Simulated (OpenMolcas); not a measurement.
# AsF3 (arsenic trifluoride): a chain of runs

Wanted: the energy (HF/ANO-RCC-VDZP), then the energy (CASSCF(2,2)/ANO-RCC-VDZP), then a single-point energy (CASPT2(2,2)/ANO-RCC-VDZP) of AsF3 (arsenic trifluoride). 

Program for the calculation: OpenMolcas 26.06.

**The experiment to reproduce.**

From NIST CCCBDB, for the gas: dipole moment 2.59 D.

How close the calculation comes is told below.

## (1) Starting point

AsF3 has 4 atoms, charge 0, and is taken as a singlet. SMILES: `F[As](F)F`. Geometry: relaxed at PBE0-D4/def2-TZVP.

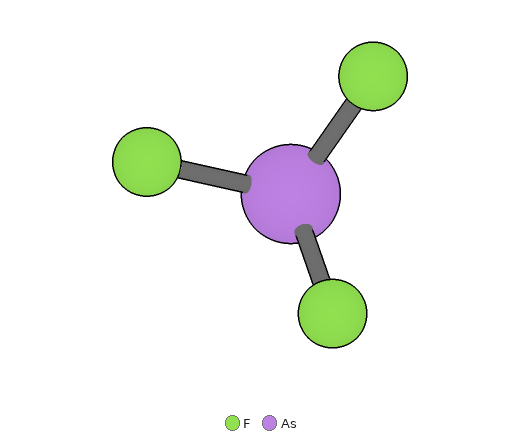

Viewed from a chosen angle; fluorine green, arsenic purple.

## (2) The energy at HF/ANO-RCC-VDZP (DKH2) (run 1)

coord.xyz reads:

```xyz
4

F     -0.445870     0.395590     1.362650
As    -0.461950    -0.457240    -0.125630
F      1.203970    -0.865930    -0.112740
F     -0.296160     0.927580    -1.124280
```

step1.input reads:

```
* AsF3 Hartree-Fock
&GATEWAY
Coord=coord.xyz
Basis=ANO-RCC-VDZP
Group=NoSym
&SEWARD
&SCF
PrOrbitals=0
```

On the command line:

```console
$ export MOLCAS_MEM=1860
$ pymolcas step1.input > step1.log
```

The program printed:

```text
--- Start Module: gateway ---
[...]
--- Stop Module: gateway /rc=_RC_ALL_IS_WELL_ ---
--- Start Module: seward ---
[...]
      Basis functions           69
--- Stop Module: seward /rc=_RC_ALL_IS_WELL_ ---
[...]
--- Start Module: scf ---
[...]
       Convergence after  10 Iterations
[...]
::    Total SCF energy                              -2557.6832937613
[...]
      Total spin, S                                     0.0000000000
[...]
      Total electronic charge=   60.000000
      Total            charge=   -0.000000
[...]
      Dipole Moment (debye):
      Origin of the operator (angstrom)=   -0.1958   -0.1938   -0.0533
                   X= -2.2690E+00               Y= -2.2460E+00               Z= -6.1716E-01           Total=  3.2517E+00
      Quadrupole Moment (debye*angstrom):
[...]
--- Stop Module: scf /rc=_RC_ALL_IS_WELL_ ---
[...]
```

It took 9.6 s on 1 thread of Arm Neoverse V1, shared host; peak memory 0.46 GiB.

## (3) A single-point energy at CASSCF(2,2)/ANO-RCC-VDZP (DKH2) (run 2)

coord.xyz is that of step 2.

step2.input reads:

```
&GATEWAY
  Coord=coord.xyz
  Basis=ANO-RCC-VDZP
  Group=NoSym

&SEWARD

&RASSCF
  FileOrb=$CurrDir/step1.ScfOrb
  Spin=1
  Nactel=2 0 0
  Inactive=29
  Ras2=2
  OrbListing=Nothing
  OrbAppear=Compact
```

On the command line:

```console
$ export MOLCAS_MEM=1860
$ pymolcas step2.input > step2.log
```

The program printed:

```text
--- Start Module: gateway ---
[...]
--- Stop Module: gateway /rc=_RC_ALL_IS_WELL_ ---
--- Start Module: seward ---
[...]
      Basis functions           69
--- Stop Module: seward /rc=_RC_ALL_IS_WELL_ ---
[...]
--- Start Module: rasscf ---
[...]
      Number of active orbitals                  2
[...]
      Spin quantum number                      0.0
[...]
      Active orbitals                            2
[...]
      Number of CSFs                             3
[...]
      Number of root(s) required                 1
[...]
      Convergence after 21 iterations
[...]
      printout of CI-coefficients larger than  0.05 for root  1
      energy=   -2557.695112
      conf/sym  11     Coeff  Weight
             1  20   0.99313 0.98632
             3  02  -0.11698 0.01368
      Natural orbitals and occupation numbers for root  1
      sym 1:   1.972632   0.027368
      ************************************************************************************************************************
      *                                                    Final results                                                     *
[...]
::    RASSCF root number  1 Total energy:  -2557.69511226
[...]
      Total electronic charge=   60.000000
      Total            charge=   -0.000000
[...]
      Dipole Moment (debye):
      Origin of the operator (angstrom)=   -0.1958   -0.1938   -0.0533
                   X= -2.3163E+00               Y= -2.2886E+00               Z= -6.2270E-01           Total=  3.3152E+00
      Quadrupole Moment (debye*angstrom):
[...]
--- Stop Module: rasscf /rc=_RC_ALL_IS_WELL_ ---
[...]
```

Wall time 12 s (1 thread of Arm Neoverse V1, shared host); peak memory 0.46 GiB.

## (4) The energy at CASPT2(2,2)/ANO-RCC-VDZP (DKH2, ipea shift 0.25 Eh, pt2 variant SS) (run 3)

coord.xyz is that of step 3.

step3.inp reads:

```
&GATEWAY
  Coord
  coord.xyz
  Basis
  ANO-RCC-VDZP
  Group
  NoSym

&SEWARD

&RASSCF
  FileOrb
  $CurrDir/step2.RasOrb
  Spin
  1
  Nactel
  2 0 0
  Inactive
  29
  Ras2
  2
  OrbListing
  Nothing
  OrbAppear
  Compact

&CASPT2
  Imaginary
  0.2
```

On the command line:

```console
$ export MOLCAS_MEM=1860
$ pymolcas step3.inp > step3.log
```

The program printed:

```text
--- Start Module: gateway ---
[...]
--- Stop Module: gateway /rc=_RC_ALL_IS_WELL_ ---
[...]
      Basis functions           69
[...]
--- Start Module: rasscf ---
[...]
      Number of active orbitals                  2
[...]
      Spin quantum number                      0.0
[...]
      Active orbitals                            2
[...]
      Number of CSFs                             3
[...]
      Number of root(s) required                 1
[...]
      Convergence after  4 iterations
[...]
      printout of CI-coefficients larger than  0.05 for root  1
      energy=   -2557.695112
      conf/sym  11     Coeff  Weight
             1  20   0.99313 0.98632
             3  02  -0.11698 0.01368
      Natural orbitals and occupation numbers for root  1
      sym 1:   1.972632   0.027368
      ************************************************************************************************************************
      *                                                    Final results                                                     *
[...]
::    RASSCF root number  1 Total energy:  -2557.69511226
[...]
      Total electronic charge=   60.000000
      Total            charge=   -0.000000
[...]
      Dipole Moment (debye):
      Origin of the operator (angstrom)=   -0.1958   -0.1938   -0.0533
                   X= -2.3163E+00               Y= -2.2886E+00               Z= -6.2269E-01           Total=  3.3152E+00
      Quadrupole Moment (debye*angstrom):
[...]
--- Stop Module: rasscf /rc=_RC_ALL_IS_WELL_ ---
[...]
--- Start Module: caspt2 ---
[...]
      E2 (Variational):          -0.6839450459
      Total energy:           -2558.3790573095
[...]
      Reference weight:           0.84573
[...]
::    CASPT2 Root  1     Total energy:  -2558.37905731
[...]
--- Stop Module: caspt2 /rc=_RC_ALL_IS_WELL_ ---
[...]
```

Run time: 9.9 s. Hardware: 1 thread of Arm Neoverse V1, shared host; peak memory 0.46 GiB.

## (5) Results

| quantity | value |
| --- | --- |
| run 1, HF/ANO-RCC-VDZP: total energy | -2557.68329 Eh |
| run 1, HF/ANO-RCC-VDZP: dipole moment | 3.25 D |
| run 1, HF/ANO-RCC-VDZP: HOMO energy | -13.76 eV |
| run 1, HF/ANO-RCC-VDZP: LUMO energy | 1.77 eV |
| run 1, HF/ANO-RCC-VDZP: HOMO–LUMO gap | 15.53 eV |
| run 2, CASSCF(2,2)/ANO-RCC-VDZP: total energy | -2557.69511 Eh |
| run 2, CASSCF(2,2)/ANO-RCC-VDZP: dipole moment (CASSCF density) | 3.32 D |
| run 3, CASPT2(2,2)/ANO-RCC-VDZP: total energy | -2558.37906 Eh |
| run 3, CASPT2(2,2)/ANO-RCC-VDZP: dipole moment (CASSCF density) | 3.32 D |

**Reading.** At HF/ANO-RCC-VDZP: The measured dipole moment is 2.59 D (NIST CCCBDB); the computed value is 0.66 D (26 %) too high. Mulliken charges (run 3, CASPT2(2,2)/ANO-RCC-VDZP) of the CASSCF density run from -0.46 on F3 to +1.37 on As2.
